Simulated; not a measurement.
# AlO (doublet): PBE, BLYP over a scan of the distance Al1–O2, 6-31G

How well do these functionals follow the top wave-function level for AlO (doublet) over a scan of the distance Al1–O2?

Computed with an electronic-structure code, Gaussian basis. Level: 6-31G, all electrons in the functionals.

The runs, in order: PBE, BLYP, at 1.277 Å; 1.478 Å; 1.620 Å; 1.747 Å; 1.934 Å; 2.239 Å; 2.565 Å; 3.044 Å; 3.497 Å; 4.435 Å; 5.519 Å.

33 further runs of the same task are left out: 13 for a known fault of the program, 15 that didn't finish, 5 set aside as unsound or not needed.

### 1 What is computed

The geometry derives from a PBE0/def2-TZVP stationary point (not a proven minimum). One bond is set to the value named and the two fragments are kept rigid.

2 atoms, charge 0, spin multiplicity 2.

Atoms are counted from 1 here; the program's logs count them from 0.

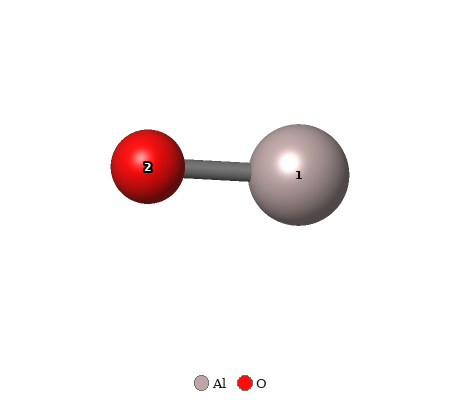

The structure; aluminium light grey, oxygen red; atoms are numbered from 1 in the order of the file.

No dispersion term is added.

The geometry shown and the zero of energy belong to the point 1.620 Å. The yardstick, FCI, and other wave-function levels (R restricted, U unrestricted, valence and pair active spaces) come from earlier runs.

### 2 PBE, 1.277 Å

Input file in.yaml:

```yaml
crystal:
  periodic: [false, false, false]
  atoms:
    - {symbol: Al, position_ang: [0.000000, 0.000000, 0.000000]}
    - {symbol: O, position_ang: [0.000000, 0.000000, 1.277000]}
basis:
  gaussian: {orbitals: 6-31G}
magnetization: {spin_polarized: true, initial_magnetization: 1}
hamiltonian: {xc: {name: PBE}}
output: {orbitals: {seedname: orbitals}}
```

The run is started by

```bash
$ dft run in.yaml --threads 1 --pin off --events-out ev --progress --plain --max-ram 2393MiB
```

The program printed:

```text
Functional definition: PBE
  name "PBE"
  cite "Perdew, Burke & Ernzerhof, Phys. Rev. Lett. 77, 3865 (1996) doi:10.1103/PhysRevLett.77.3865"
  parent pbe
  parameter kappa = 0.804
  parameter beta = 0.06672455060314922
  exchange = pbe_x(kappa = kappa, mu = beta*pi^2/3)
  correlation = pbe_c(beta = beta)
218 factors; integrals over basis functions are off by at most 1.1e-4 eV
mean field evaluation 1: about -8613.6903 eV, gradient 6.1e1 eV
mean field evaluation 2: about -8416.2473 eV, gradient 1.3e2 eV
mean field evaluation 4: about -8629.1174 eV, gradient 9.9e0 eV
mean field evaluation 8: about -8629.8817 eV, gradient 1.2e-1 eV
mean field evaluation 16: about -8629.8795 eV, gradient 2.7e-6 eV
mean field -8629.87951568 eV, -317.1422226586 hartree, gradient 1.1e-5 eV, S^2 0.752063; 0 other end points of the search recorded, 0 dependent functions left out
reference -8629.87954853 eV, -317.1422238660 hartree; 11, 10 occupied and 11, 12 virtual orbitals, 218 factors
Total energy: -8629.87954853 eV, -317.1422238660 hartree
```

Run time: 0.57 s. Hardware: 1 thread of Arm Neoverse V1, shared host.

From the report: ⟨S²⟩ of the determinant 0.752 (pure doublet: 0.75).

### 3 PBE, 1.478 Å

Edit in.yaml of step 2 so:

```diff
@@ -4,3 +4,3 @@
     - {symbol: Al, position_ang: [0.000000, 0.000000, 0.000000]}
-    - {symbol: O, position_ang: [0.000000, 0.000000, 1.277000]}
+    - {symbol: O, position_ang: [0.000000, 0.000000, 1.478000]}
 basis:
```

Launched as before.

The program printed:

```text
Functional definition: PBE
  name "PBE"
  cite "Perdew, Burke & Ernzerhof, Phys. Rev. Lett. 77, 3865 (1996) doi:10.1103/PhysRevLett.77.3865"
  parent pbe
  parameter kappa = 0.804
  parameter beta = 0.06672455060314922
  exchange = pbe_x(kappa = kappa, mu = beta*pi^2/3)
  correlation = pbe_c(beta = beta)
218 factors; integrals over basis functions are off by at most 1.1e-4 eV
mean field evaluation 1: about -8620.0298 eV, gradient 5.6e1 eV
mean field evaluation 2: about -8415.1989 eV, gradient 1.3e2 eV
mean field evaluation 4: about -8633.0316 eV, gradient 1.6e1 eV
mean field evaluation 8: about -8634.6233 eV, gradient 2.2e-1 eV
mean field evaluation 16: about -8634.6199 eV, gradient 1.9e-5 eV
mean field -8634.61985019 eV, -317.3164267389 hartree, gradient 2.3e-5 eV, S^2 0.752795; 3 other end points of the search recorded, 0 dependent functions left out
reference -8634.61988199 eV, -317.3164279074 hartree; 11, 10 occupied and 11, 12 virtual orbitals, 218 factors
Total energy: -8634.61988199 eV, -317.3164279074 hartree
```

Wall time 0.87 s (1 thread of Arm Neoverse V1, shared host).

From the report: ⟨S²⟩ of the determinant 0.753 (pure doublet: 0.75).

### 4 PBE, 1.620 Å

Edit in.yaml of step 3 so:

```diff
@@ -4,3 +4,3 @@
     - {symbol: Al, position_ang: [0.000000, 0.000000, 0.000000]}
-    - {symbol: O, position_ang: [0.000000, 0.000000, 1.478000]}
+    - {symbol: O, position_ang: [0.000000, 0.000000, 1.620001]}
 basis:
```

Launched as before.

The program printed:

```text
Functional definition: PBE
  name "PBE"
  cite "Perdew, Burke & Ernzerhof, Phys. Rev. Lett. 77, 3865 (1996) doi:10.1103/PhysRevLett.77.3865"
  parent pbe
  parameter kappa = 0.804
  parameter beta = 0.06672455060314922
  exchange = pbe_x(kappa = kappa, mu = beta*pi^2/3)
  correlation = pbe_c(beta = beta)
214 factors; integrals over basis functions are off by at most 1.3e-4 eV
mean field evaluation 1: about -8621.1019 eV, gradient 5.5e1 eV
mean field evaluation 2: about -8409.6318 eV, gradient 1.3e2 eV
mean field evaluation 4: about -8632.3000 eV, gradient 2.5e1 eV
mean field evaluation 8: about -8635.5838 eV, gradient 1.7e-1 eV
mean field evaluation 16: about -8635.5819 eV, gradient 1.8e-4 eV
mean field evaluation 32: about -8634.7648 eV, gradient 1.2e1 eV
mean field -8635.58194853 eV, -317.3517832009 hartree, gradient 6.4e-7 eV, S^2 0.753285; 3 other end points of the search recorded, 0 dependent functions left out
reference -8635.58197951 eV, -317.3517843393 hartree; 11, 10 occupied and 11, 12 virtual orbitals, 214 factors
Total energy: -8635.58197951 eV, -317.3517843393 hartree
```

Run time: 1 s. Hardware: 1 thread of Arm Neoverse V1, shared host.

From the report: ⟨S²⟩ of the determinant 0.753 (pure doublet: 0.75).

### 5 PBE, 1.747 Å

Edit in.yaml of step 4 so:

```diff
@@ -4,3 +4,3 @@
     - {symbol: Al, position_ang: [0.000000, 0.000000, 0.000000]}
-    - {symbol: O, position_ang: [0.000000, 0.000000, 1.620001]}
+    - {symbol: O, position_ang: [0.000000, 0.000000, 1.747000]}
 basis:
```

Same command.

The program printed:

```text
Functional definition: PBE
  name "PBE"
  cite "Perdew, Burke & Ernzerhof, Phys. Rev. Lett. 77, 3865 (1996) doi:10.1103/PhysRevLett.77.3865"
  parent pbe
  parameter kappa = 0.804
  parameter beta = 0.06672455060314922
  exchange = pbe_x(kappa = kappa, mu = beta*pi^2/3)
  correlation = pbe_c(beta = beta)
213 factors; integrals over basis functions are off by at most 1.5e-4 eV
mean field evaluation 1: about -8620.7504 eV, gradient 5.4e1 eV
mean field evaluation 2: about -8401.8849 eV, gradient 1.3e2 eV
mean field evaluation 4: about -8629.8568 eV, gradient 3.4e1 eV
mean field evaluation 8: about -8635.6663 eV, gradient 5.4e-2 eV
mean field evaluation 16: about -8635.6649 eV, gradient 2.2e-4 eV
mean field evaluation 32: about -8635.4031 eV, gradient 6.5e0 eV
mean field -8635.66487021 eV, -317.3548305162 hartree, gradient 7.4e-6 eV, S^2 0.754107; 4 other end points of the search recorded, 0 dependent functions left out
reference -8635.66490063 eV, -317.3548316342 hartree; 11, 10 occupied and 11, 12 virtual orbitals, 213 factors
Total energy: -8635.66490063 eV, -317.3548316342 hartree
```

It took 1 s on 1 thread of Arm Neoverse V1, shared host.

From the report: ⟨S²⟩ of the determinant 0.754 (pure doublet: 0.75).

From 1.620 Å: -1.9 kcal/mol.

### 6 PBE, 1.934 Å

Edit in.yaml of step 5 so:

```diff
@@ -4,3 +4,3 @@
     - {symbol: Al, position_ang: [0.000000, 0.000000, 0.000000]}
-    - {symbol: O, position_ang: [0.000000, 0.000000, 1.747000]}
+    - {symbol: O, position_ang: [0.000000, 0.000000, 1.934000]}
 basis:
```

The command is unchanged.

The program printed:

```text
Functional definition: PBE
  name "PBE"
  cite "Perdew, Burke & Ernzerhof, Phys. Rev. Lett. 77, 3865 (1996) doi:10.1103/PhysRevLett.77.3865"
  parent pbe
  parameter kappa = 0.804
  parameter beta = 0.06672455060314922
  exchange = pbe_x(kappa = kappa, mu = beta*pi^2/3)
  correlation = pbe_c(beta = beta)
213 factors; integrals over basis functions are off by at most 1.8e-4 eV
mean field evaluation 1: about -8618.9758 eV, gradient 5.5e1 eV
mean field evaluation 2: about -8383.6225 eV, gradient 1.4e2 eV
mean field evaluation 4: about -8623.7701 eV, gradient 4.4e1 eV
mean field evaluation 8: about -8634.3605 eV, gradient 7.3e0 eV
mean field evaluation 16: about -8635.1860 eV, gradient 2.2e-5 eV
mean field evaluation 32: about -8635.0156 eV, gradient 9.9e-1 eV
mean field -8635.18603175 eV, -317.3372335277 hartree, gradient 4.9e-7 eV, S^2 0.757873; 4 other end points of the search recorded, 0 dependent functions left out
reference -8635.18606113 eV, -317.3372346073 hartree; 11, 10 occupied and 11, 12 virtual orbitals, 213 factors
Total energy: -8635.18606113 eV, -317.3372346073 hartree
```

Wall time 1.3 s (1 thread of Arm Neoverse V1, shared host).

From the report: ⟨S²⟩ of the determinant 0.758 (pure doublet: 0.75).

From 1.620 Å: +9.1 kcal/mol.

### 7 PBE, 2.239 Å

Edit in.yaml of step 6 so:

```diff
@@ -4,3 +4,3 @@
     - {symbol: Al, position_ang: [0.000000, 0.000000, 0.000000]}
-    - {symbol: O, position_ang: [0.000000, 0.000000, 1.934000]}
+    - {symbol: O, position_ang: [0.000000, 0.000000, 2.239000]}
 basis:
```

Same command.

The program printed:

```text
Functional definition: PBE
  name "PBE"
  cite "Perdew, Burke & Ernzerhof, Phys. Rev. Lett. 77, 3865 (1996) doi:10.1103/PhysRevLett.77.3865"
  parent pbe
  parameter kappa = 0.804
  parameter beta = 0.06672455060314922
  exchange = pbe_x(kappa = kappa, mu = beta*pi^2/3)
  correlation = pbe_c(beta = beta)
213 factors; integrals over basis functions are off by at most 2.0e-4 eV
mean field evaluation 1: about -8614.7434 eV, gradient 5.7e1 eV
mean field evaluation 2: about -8324.4273 eV, gradient 1.4e2 eV
mean field evaluation 4: about -8633.9271 eV, gradient 8.9e0 eV
mean field evaluation 8: about -8634.4448 eV, gradient 1.1e-1 eV
mean field evaluation 16: about -8634.4450 eV, gradient 5.1e-6 eV
mean field evaluation 32: about -8633.9882 eV, gradient 2.4e0 eV
mean field evaluation 64: about -8634.1584 eV, gradient 3.2e0 eV
mean field -8634.44499110 eV, -317.3100007859 hartree, gradient 2.0e-5 eV, S^2 0.762760; 7 other end points of the search recorded, 0 dependent functions left out
reference -8634.44501860 eV, -317.3100017966 hartree; 11, 10 occupied and 11, 12 virtual orbitals, 213 factors
Total energy: -8634.44501860 eV, -317.3100017966 hartree
```

Run time: 1.8 s. Hardware: 1 thread of Arm Neoverse V1, shared host.

From the report: ⟨S²⟩ of the determinant 0.763 (pure doublet: 0.75).

From 1.620 Å: +26.2 kcal/mol.

### 8 PBE, 2.565 Å

Edit in.yaml of step 7 so:

```diff
@@ -4,3 +4,3 @@
     - {symbol: Al, position_ang: [0.000000, 0.000000, 0.000000]}
-    - {symbol: O, position_ang: [0.000000, 0.000000, 2.239000]}
+    - {symbol: O, position_ang: [0.000000, 0.000000, 2.565000]}
 basis:
```

Launched as before.

The program printed, cut to the lines that bear on the results:

```text
Functional definition: PBE
  name "PBE"
  cite "Perdew, Burke & Ernzerhof, Phys. Rev. Lett. 77, 3865 (1996) doi:10.1103/PhysRevLett.77.3865"
  parent pbe
[...]
213 factors; integrals over basis functions are off by at most 2.2e-4 eV
[...]
mean field -8633.62931394 eV, -317.2800252033 hartree, gradient 1.2e-5 eV, S^2 0.792742; 12 other end points of the search recorded, 0 dependent functions left out
reference -8633.62934288 eV, -317.2800262667 hartree; 11, 10 occupied and 11, 12 virtual orbitals, 213 factors
Total energy: -8633.62934288 eV, -317.2800262667 hartree
```

Wall time 4.1 s (1 thread of Arm Neoverse V1, shared host).

From the report: ⟨S²⟩ of the determinant 0.793 (pure doublet: 0.75).

From 1.620 Å: +45.0 kcal/mol.

### 9 PBE, 3.044 Å

Edit in.yaml of step 8 so:

```diff
@@ -4,3 +4,3 @@
     - {symbol: Al, position_ang: [0.000000, 0.000000, 0.000000]}
-    - {symbol: O, position_ang: [0.000000, 0.000000, 2.565000]}
+    - {symbol: O, position_ang: [0.000000, 0.000000, 3.044000]}
 basis:
```

Same command.

The program printed, cut to the lines that bear on the results:

```text
Functional definition: PBE
  name "PBE"
  cite "Perdew, Burke & Ernzerhof, Phys. Rev. Lett. 77, 3865 (1996) doi:10.1103/PhysRevLett.77.3865"
  parent pbe
[...]
213 factors; integrals over basis functions are off by at most 3.6e-4 eV
[...]
mean field -8632.64341551 eV, -317.2437941040 hartree, gradient 3.5e-5 eV, S^2 0.952951; 13 other end points of the search recorded, 0 dependent functions left out
reference -8632.64344473 eV, -317.2437951779 hartree; 11, 10 occupied and 11, 12 virtual orbitals, 213 factors
Total energy: -8632.64344473 eV, -317.2437951779 hartree
```

It took 3.6 s on 1 thread of Arm Neoverse V1, shared host.

From the report: ⟨S²⟩ of the determinant 0.953 (pure doublet: 0.75).

From 1.620 Å: +67.8 kcal/mol.

### 10 PBE, 3.497 Å

Edit in.yaml of step 9 so:

```diff
@@ -4,3 +4,3 @@
     - {symbol: Al, position_ang: [0.000000, 0.000000, 0.000000]}
-    - {symbol: O, position_ang: [0.000000, 0.000000, 3.044000]}
+    - {symbol: O, position_ang: [0.000000, 0.000000, 3.497000]}
 basis:
```

The command is unchanged.

The program printed, cut to the lines that bear on the results:

```text
Functional definition: PBE
  name "PBE"
  cite "Perdew, Burke & Ernzerhof, Phys. Rev. Lett. 77, 3865 (1996) doi:10.1103/PhysRevLett.77.3865"
  parent pbe
[...]
213 factors; integrals over basis functions are off by at most 3.0e-4 eV
[...]
mean field -8632.04516627 eV, -317.2218088501 hartree, gradient 8.2e-6 eV, S^2 1.146301; 8 other end points of the search recorded, 0 dependent functions left out
reference -8632.04519520 eV, -317.2218099134 hartree; 11, 10 occupied and 11, 12 virtual orbitals, 213 factors
Total energy: -8632.04519520 eV, -317.2218099134 hartree
```

It took 6 s on 1 thread of Arm Neoverse V1, shared host.

From the report: ⟨S²⟩ of the determinant 1.146 (pure doublet: 0.75).

From 1.620 Å: +81.6 kcal/mol.

### 11 PBE, 4.435 Å

Edit in.yaml of step 10 so:

```diff
@@ -4,3 +4,3 @@
     - {symbol: Al, position_ang: [0.000000, 0.000000, 0.000000]}
-    - {symbol: O, position_ang: [0.000000, 0.000000, 3.497000]}
+    - {symbol: O, position_ang: [0.000000, 0.000000, 4.435000]}
 basis:
```

The command is unchanged.

The program printed, cut to the lines that bear on the results:

```text
Functional definition: PBE
  name "PBE"
  cite "Perdew, Burke & Ernzerhof, Phys. Rev. Lett. 77, 3865 (1996) doi:10.1103/PhysRevLett.77.3865"
  parent pbe
[...]
213 factors; integrals over basis functions are off by at most 4.1e-4 eV
[...]
mean field -8631.41922577 eV, -317.1988059610 hartree, gradient 7.0e-6 eV, S^2 1.395005; 24 other end points of the search recorded, 0 dependent functions left out
reference -8631.41925506 eV, -317.1988070373 hartree; 11, 10 occupied and 11, 12 virtual orbitals, 213 factors
Total energy: -8631.41925506 eV, -317.1988070373 hartree
```

Run time: 16 s. Hardware: 1 thread of Arm Neoverse V1, shared host.

From the report: ⟨S²⟩ of the determinant 1.395 (pure doublet: 0.75). The determinant is far from a pure spin state, so its energy mixes those of several spin states (harmless only where they are near-degenerate, as at dissociation).

From 1.620 Å: +96.0 kcal/mol.

### 12 PBE, 5.519 Å

Edit in.yaml of step 11 so:

```diff
@@ -4,3 +4,3 @@
     - {symbol: Al, position_ang: [0.000000, 0.000000, 0.000000]}
-    - {symbol: O, position_ang: [0.000000, 0.000000, 4.435000]}
+    - {symbol: O, position_ang: [0.000000, 0.000000, 5.519000]}
 basis:
```

Launched as before.

The program printed, cut to the lines that bear on the results:

```text
Functional definition: PBE
  name "PBE"
  cite "Perdew, Burke & Ernzerhof, Phys. Rev. Lett. 77, 3865 (1996) doi:10.1103/PhysRevLett.77.3865"
  parent pbe
[...]
213 factors; integrals over basis functions are off by at most 1.5e-4 eV
[...]
mean field -8631.19717352 eV, -317.1906456912 hartree, gradient 8.1e-6 eV, S^2 1.507448; 30 other end points of the search recorded, 0 dependent functions left out
reference -8631.19720527 eV, -317.1906468581 hartree; 11, 10 occupied and 11, 12 virtual orbitals, 213 factors
Total energy: -8631.19720527 eV, -317.1906468581 hartree
```

Wall time 23 s (1 thread of Arm Neoverse V1, shared host).

From the report: ⟨S²⟩ of the determinant 1.507 (pure doublet: 0.75). The determinant is far from a pure spin state, so its energy mixes those of several spin states (harmless only where they are near-degenerate, as at dissociation).

From 1.620 Å: +101.1 kcal/mol.

### 13 BLYP, 1.277 Å

Input file in.yaml:

```yaml
crystal:
  periodic: [false, false, false]
  atoms:
    - {symbol: Al, position_ang: [0.000000, 0.000000, 0.000000]}
    - {symbol: O, position_ang: [0.000000, 0.000000, 1.277000]}
basis:
  gaussian: {orbitals: 6-31G}
magnetization: {spin_polarized: true, initial_magnetization: 1}
hamiltonian: {xc: {name: BLYP}}
```

The command is unchanged.

The program printed:

```text
Functional definition: BLYP
  name "BLYP"
  cite "Becke, Phys. Rev. A 38, 3098 (1988) doi:10.1103/PhysRevA.38.3098"
  cite "Lee, Yang & Parr, Phys. Rev. B 37, 785 (1988) doi:10.1103/PhysRevB.37.785"
  parameter beta = 0.0042
  parameter a = 0.04918
  parameter b = 0.132
  parameter c = 0.2533
  parameter d = 0.349
  exchange = b88_x(beta = beta)
  correlation = lyp_c(a = a, b = b, c = c, d = d)
218 factors; integrals over basis functions are off by at most 1.1e-4 eV
mean field evaluation 1: about -8618.7738 eV, gradient 6.2e1 eV
mean field evaluation 2: about -8416.7541 eV, gradient 1.3e2 eV
mean field evaluation 4: about -8634.5838 eV, gradient 1.3e1 eV
mean field evaluation 8: about -8635.7416 eV, gradient 5.7e-2 eV
mean field evaluation 16: about -8635.7421 eV, gradient 7.6e-6 eV
mean field -8635.74212268 eV, -317.3576694924 hartree, gradient 7.6e-6 eV, S^2 0.751442; 0 other end points of the search recorded, 0 dependent functions left out
reference -8635.74235627 eV, -317.3576780767 hartree; 11, 10 occupied and 11, 12 virtual orbitals, 218 factors
Total energy: -8635.74235627 eV, -317.3576780767 hartree
```

Run time: 0.48 s. Hardware: 1 thread of Arm Neoverse V1, shared host.

From the report: ⟨S²⟩ of the determinant 0.751 (pure doublet: 0.75).

### 14 BLYP, 1.478 Å

Edit in.yaml of step 13 so:

```diff
@@ -4,3 +4,3 @@
     - {symbol: Al, position_ang: [0.000000, 0.000000, 0.000000]}
-    - {symbol: O, position_ang: [0.000000, 0.000000, 1.277000]}
+    - {symbol: O, position_ang: [0.000000, 0.000000, 1.478000]}
 basis:
```

Same command.

The program printed:

```text
Functional definition: BLYP
  name "BLYP"
  cite "Becke, Phys. Rev. A 38, 3098 (1988) doi:10.1103/PhysRevA.38.3098"
  cite "Lee, Yang & Parr, Phys. Rev. B 37, 785 (1988) doi:10.1103/PhysRevB.37.785"
  parameter beta = 0.0042
  parameter a = 0.04918
  parameter b = 0.132
  parameter c = 0.2533
  parameter d = 0.349
  exchange = b88_x(beta = beta)
  correlation = lyp_c(a = a, b = b, c = c, d = d)
218 factors; integrals over basis functions are off by at most 1.1e-4 eV
mean field evaluation 1: about -8625.1509 eV, gradient 5.8e1 eV
mean field evaluation 2: about -8415.9986 eV, gradient 1.3e2 eV
mean field evaluation 4: about -8638.2443 eV, gradient 1.9e1 eV
mean field evaluation 8: about -8640.4833 eV, gradient 9.3e-2 eV
mean field evaluation 16: about -8640.4815 eV, gradient 6.5e-6 eV
mean field -8640.48146841 eV, -317.5318372354 hartree, gradient 1.3e-5 eV, S^2 0.751910; 3 other end points of the search recorded, 0 dependent functions left out
reference -8640.48169920 eV, -317.5318457166 hartree; 11, 10 occupied and 11, 12 virtual orbitals, 218 factors
Total energy: -8640.48169920 eV, -317.5318457166 hartree
```

Wall time 0.87 s (1 thread of Arm Neoverse V1, shared host).

From the report: ⟨S²⟩ of the determinant 0.752 (pure doublet: 0.75).

### 15 BLYP, 1.620 Å

Edit in.yaml of step 14 so:

```diff
@@ -4,3 +4,3 @@
     - {symbol: Al, position_ang: [0.000000, 0.000000, 0.000000]}
-    - {symbol: O, position_ang: [0.000000, 0.000000, 1.478000]}
+    - {symbol: O, position_ang: [0.000000, 0.000000, 1.620001]}
 basis:
```

Launched as before.

The program printed:

```text
Functional definition: BLYP
  name "BLYP"
  cite "Becke, Phys. Rev. A 38, 3098 (1988) doi:10.1103/PhysRevA.38.3098"
  cite "Lee, Yang & Parr, Phys. Rev. B 37, 785 (1988) doi:10.1103/PhysRevB.37.785"
  parameter beta = 0.0042
  parameter a = 0.04918
  parameter b = 0.132
  parameter c = 0.2533
  parameter d = 0.349
  exchange = b88_x(beta = beta)
  correlation = lyp_c(a = a, b = b, c = c, d = d)
214 factors; integrals over basis functions are off by at most 1.3e-4 eV
mean field evaluation 1: about -8626.2380 eV, gradient 5.6e1 eV
mean field evaluation 2: about -8409.9336 eV, gradient 1.3e2 eV
mean field evaluation 4: about -8637.1431 eV, gradient 2.8e1 eV
mean field evaluation 8: about -8641.4570 eV, gradient 1.0e-1 eV
mean field evaluation 16: about -8641.4535 eV, gradient 1.2e-4 eV
mean field evaluation 32: about -8641.4367 eV, gradient 1.1e0 eV
mean field -8641.45351961 eV, -317.5675594581 hartree, gradient 3.5e-6 eV, S^2 0.752576; 5 other end points of the search recorded, 0 dependent functions left out
reference -8641.45375088 eV, -317.5675679570 hartree; 11, 10 occupied and 11, 12 virtual orbitals, 214 factors
Total energy: -8641.45375088 eV, -317.5675679570 hartree
```

Run time: 1 s. Hardware: 1 thread of Arm Neoverse V1, shared host.

From the report: ⟨S²⟩ of the determinant 0.753 (pure doublet: 0.75).

### 16 BLYP, 1.747 Å

Edit in.yaml of step 15 so:

```diff
@@ -4,3 +4,3 @@
     - {symbol: Al, position_ang: [0.000000, 0.000000, 0.000000]}
-    - {symbol: O, position_ang: [0.000000, 0.000000, 1.620001]}
+    - {symbol: O, position_ang: [0.000000, 0.000000, 1.747000]}
 basis:
```

Same command.

The program printed:

```text
Functional definition: BLYP
  name "BLYP"
  cite "Becke, Phys. Rev. A 38, 3098 (1988) doi:10.1103/PhysRevA.38.3098"
  cite "Lee, Yang & Parr, Phys. Rev. B 37, 785 (1988) doi:10.1103/PhysRevB.37.785"
  parameter beta = 0.0042
  parameter a = 0.04918
  parameter b = 0.132
  parameter c = 0.2533
  parameter d = 0.349
  exchange = b88_x(beta = beta)
  correlation = lyp_c(a = a, b = b, c = c, d = d)
213 factors; integrals over basis functions are off by at most 1.5e-4 eV
mean field evaluation 1: about -8625.8855 eV, gradient 5.6e1 eV
mean field evaluation 2: about -8401.1803 eV, gradient 1.3e2 eV
mean field evaluation 4: about -8634.2072 eV, gradient 3.8e1 eV
mean field evaluation 8: about -8641.5523 eV, gradient 8.1e-2 eV
mean field evaluation 16: about -8641.5522 eV, gradient 2.7e-4 eV
mean field evaluation 32: about -8641.3455 eV, gradient 5.8e0 eV
mean field -8641.55216457 eV, -317.5711845934 hartree, gradient 1.8e-6 eV, S^2 0.753864; 4 other end points of the search recorded, 0 dependent functions left out
reference -8641.55239643 eV, -317.5711931141 hartree; 11, 10 occupied and 11, 12 virtual orbitals, 213 factors
Total energy: -8641.55239643 eV, -317.5711931141 hartree
```

Wall time 1 s (1 thread of Arm Neoverse V1, shared host).

From the report: ⟨S²⟩ of the determinant 0.754 (pure doublet: 0.75).

From 1.620 Å: -2.3 kcal/mol.

[end of part 1 of 2]
